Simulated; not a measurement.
**GaH₄+ (singlet): correlated methods under varied settings**

What do other methods and options give for GaH₄+ (singlet) at this geometry, and how long do they take?

Method: the settings change from run to run; program: unnamed code, Gaussian basis.

14 further runs of the same task are left out: 3 for a known fault of the program, 5 that didn't finish, 6 set aside as unsound or not needed.

**1. The system**

The geometry is a PBE0/def2-TZVP stationary point (not a proven minimum). No spin-orbit coupling is included. The filled d shell of Ga may be among the frozen orbitals whatever the setting's name suggests; the logs give the count.

5 atoms, charge 1, spin multiplicity 1.

Atoms are counted from 1 here; the program's logs count them from 0.

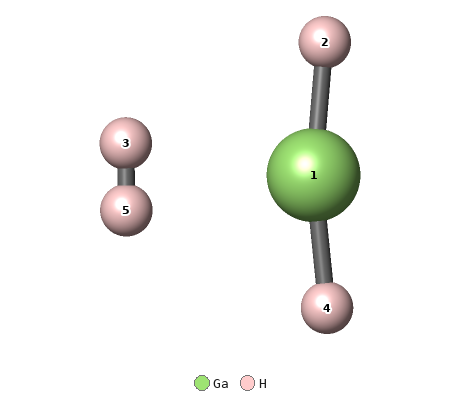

The structure; gallium green, hydrogen pink; atoms are numbered from 1 in the order of the file.

**2. MP2 on RHF/aug-cc-pVDZ**

in.yaml

```yaml
crystal:
  periodic: [false, false, false]
  atoms:
    - {symbol: Ga, position_ang: [0.000000, 0.000000, -0.055194]}
    - {symbol: H, position_ang: [0.000000, 1.520673, -0.197915]}
    - {symbol: H, position_ang: [0.000000, 0.382522, 2.106890]}
    - {symbol: H, position_ang: [0.000000, -1.520673, -0.197915]}
    - {symbol: H, position_ang: [0.000000, -0.382522, 2.106890]}
basis:
  gaussian: {orbitals: aug-cc-pVDZ}
total_charge: 1
magnetization: {spin_polarized: false}
correlation: {method: mp2, electrons: outside_noble_gas}
```

Launch:

```console
dft run in.yaml --threads 1 --pin off --events-out ev --progress --plain --max-ram 2393MiB
```

The program printed:

```text
Functional definition: HF
  name "HF"
  cite "Fock, Z. Phys. 61, 126 (1930) doi:10.1007/BF01340294"
  parent pbe
  exchange = exact_x
  correlation = 0
742 factors; integrals over basis functions are off by at most 1.0e-3 eV
mean field evaluation 1: about -52387.4776 eV, gradient 8.6e0 eV
mean field evaluation 2: about -52387.4769 eV, gradient 8.6e0 eV
mean field evaluation 4: about -52387.9442 eV, gradient 1.8e-1 eV
mean field evaluation 8: about -52387.9443 eV, gradient 1.6e-4 eV
mean field -52387.94427077 eV, -1925.2214421268 hartree, gradient 8.5e-7 eV, S^2 0.000000; 0 other end points of the search recorded, 0 dependent functions left out
14 core orbitals not correlated: weight in the atoms' cores, before any rotation towards them, 0.997 or more for the frozen orbitals, at most 0.001 for the correlated occupied ones
reference -52387.94427077 eV, -1925.2214421268 hartree; 3, 3 occupied and 55, 55 virtual orbitals, 742 factors
second order -2.19748862 eV of doubles, -0.00000000 eV of singles
Total energy: -52390.14175939 eV, -1925.3021983441 hartree
```

Wall time 0.81 s (1 thread of Arm Neoverse V2, shared host).

**3. CCSD on RHF/6-31G**

Changes to in.yaml since step 2:

```diff
@@ -9,5 +9,5 @@
 basis:
-  gaussian: {orbitals: aug-cc-pVDZ}
+  gaussian: {orbitals: 6-31G}
 total_charge: 1
 magnetization: {spin_polarized: false}
-correlation: {method: mp2, electrons: outside_noble_gas}
+correlation: {method: ccsd, electrons: outside_noble_gas}
```

Launched as before.

The program printed (excerpt; [...] marks lines left out):

```text
Functional definition: HF
  name "HF"
  cite "Fock, Z. Phys. 61, 126 (1930) doi:10.1007/BF01340294"
  parent pbe
[...]
381 factors; integrals over basis functions are off by at most 1.2e-3 eV
[...]
mean field -52379.47119963 eV, -1924.9100625056 hartree, gradient 3.1e-6 eV, S^2 0.000000; 0 other end points of the search recorded, 0 dependent functions left out
14 core orbitals not correlated: weight in the atoms' cores, before any rotation towards them, 0.992 or more for the frozen orbitals, at most 0.003 for the correlated occupied ones
reference -52379.47119963 eV, -1924.9100625056 hartree; 3, 3 occupied and 20, 20 virtual orbitals, 381 factors
second order -1.33647025 eV of doubles, -0.00000000 eV of singles
cycle   1  -1.69836498 eV  change   -3.6e-1 eV  update   4.9e-2
[...]
cycle   8  -1.89046423 eV  change   -3.9e-6 eV  update   4.8e-6
Total energy: -52381.36166386 eV, -1924.9795357846 hartree
```

Wall time 0.36 s (1 thread of Arm Neoverse V2, shared host).

From the report: correlation -1.8905 eV; T1 0.009; largest double amplitude 0.09.

**4. BCCD(T) on RHF/def2-TZVP**

Changes to in.yaml since step 3:

```diff
@@ -9,5 +9,5 @@
 basis:
-  gaussian: {orbitals: 6-31G}
+  gaussian: {orbitals: def2-TZVP}
 total_charge: 1
 magnetization: {spin_polarized: false}
-correlation: {method: ccsd, electrons: outside_noble_gas}
+correlation: {method: bccd_t, electrons: valence, diis_vectors: 4}
```

Launched as before.

The program printed (excerpt; [...] marks lines left out):

```text
Functional definition: HF
  name "HF"
  cite "Fock, Z. Phys. 61, 126 (1930) doi:10.1007/BF01340294"
  parent pbe
[...]
519 factors; integrals over basis functions are off by at most 1.3e-3 eV
[...]
mean field -52388.91826030 eV, -1925.2572355817 hartree, gradient 2.9e-6 eV, S^2 0.000000; 0 other end points of the search recorded, 0 dependent functions left out
9 core orbitals not correlated: weight in the atoms' cores, before any rotation towards them, 1.000 or more for the frozen orbitals, at most 0.000 for the correlated occupied ones
reference -52388.91826030 eV, -1925.2572355817 hartree; 8, 8 occupied and 55, 55 virtual orbitals, 519 factors
second order -6.28398672 eV of doubles, -0.00000000 eV of singles
cycle   1  -6.27503984 eV  change    8.9e-3 eV  update   7.8e-2
[...]
cycle   9  -6.66565591 eV  change    1.3e-5 eV  update   7.0e-6
perturbative correction -0.24686347 eV, -0.0090720651 hartree
Total energy: -52395.83077968 eV, -1925.5112659835 hartree
```

It took 1.3 s on 1 thread of Arm Neoverse V2, shared host.

From the report: correlation -6.9125 eV; largest double amplitude 0.08.

**5. CISDT/6-31G**

Changes to in.yaml since step 4:

```diff
@@ -9,5 +9,7 @@
 basis:
-  gaussian: {orbitals: def2-TZVP}
+  gaussian: {orbitals: 6-31G}
 total_charge: 1
-magnetization: {spin_polarized: false}
-correlation: {method: bccd_t, electrons: valence, diis_vectors: 4}
+correlation: {active_space: {ras: {orbitals: [3, 0, 20], electrons: 6, max_holes: 3, max_particles: 3}, fixed_orbitals: true}}
+accuracy: high
+scf: {lower_state_search: off}
+output: {forces: true}
```

Launched as before.

The program printed (excerpt; [...] marks lines left out):

```text
Functional definition: HF
  name "HF"
  cite "Fock, Z. Phys. 61, 126 (1930) doi:10.1007/BF01340294"
  parent pbe
[...]
662 factors; integrals over basis functions are off by at most 3.9e-9 eV
[...]
mean field -52379.47143872 eV, -1924.9100712919 hartree, gradient 1.3e-8 eV, S^2 0.000000; 0 other end points of the search recorded, 0 dependent functions left out
reference -52379.47143872 eV, -1924.9100712919 hartree; 17, 17 occupied and 20, 20 virtual orbitals, 662 factors
state -52381.32530768 eV, -1924.9781997199 hartree
[...]
Total energy: -52381.32530768 eV, -1924.9781997199 hartree
Atom 0 at     0.000000     0.000000    -0.055194 Å, force    -0.000000    -0.000000    -0.391629 eV/Å
Atom 1 at     0.000000     1.520673    -0.197915 Å, force     0.000000     0.386569    -0.035208 eV/Å
Atom 2 at     0.000000     0.382522     2.106890 Å, force     0.000000    -0.400538     0.231023 eV/Å
Atom 3 at     0.000000    -1.520673    -0.197915 Å, force     0.000000    -0.386569    -0.035208 eV/Å
Atom 4 at     0.000000    -0.382522     2.106890 Å, force    -0.000000     0.400538     0.231023 eV/Å
Dipole moment:     0.000000    -0.000000     0.148743 e Å
Checks for a lower state left out: starts, cluster_reference, orbital_swaps, neighbouring_geometries, increment
```

Run time: 1.4 s. Hardware: 1 thread of Arm Neoverse V2, shared host.

From the report: 22,773 determinants.

**6. All runs side by side**

```tsv
level	correlated	functions	energy (eV)	time
MP2 on RHF/aug-cc-pVDZ	outside noble gas	72	-52390.1418	0.81 s
CCSD on RHF/6-31G	outside noble gas	37	-52381.3617	0.36 s
BCCD(T) on RHF/def2-TZVP	valence	72	-52395.8308	1.3 s
CISDT/6-31G	outside noble gas	37	-52381.3253	1.4 s
```

**7. Summary of results**

| quantity | value |
| --- | --- |
| runs | 4 |
| quickest | CCSD on RHF/6-31G, 0.36 s |
| slowest | CISDT/6-31G, 1.4 s |

**Reading.** Total energies in different bases, with other cores or another treatment of relativity can't be set against each other. CISDT/6-31G took 4 times as long as CCSD on RHF/6-31G; the jobs differ in more than the method.
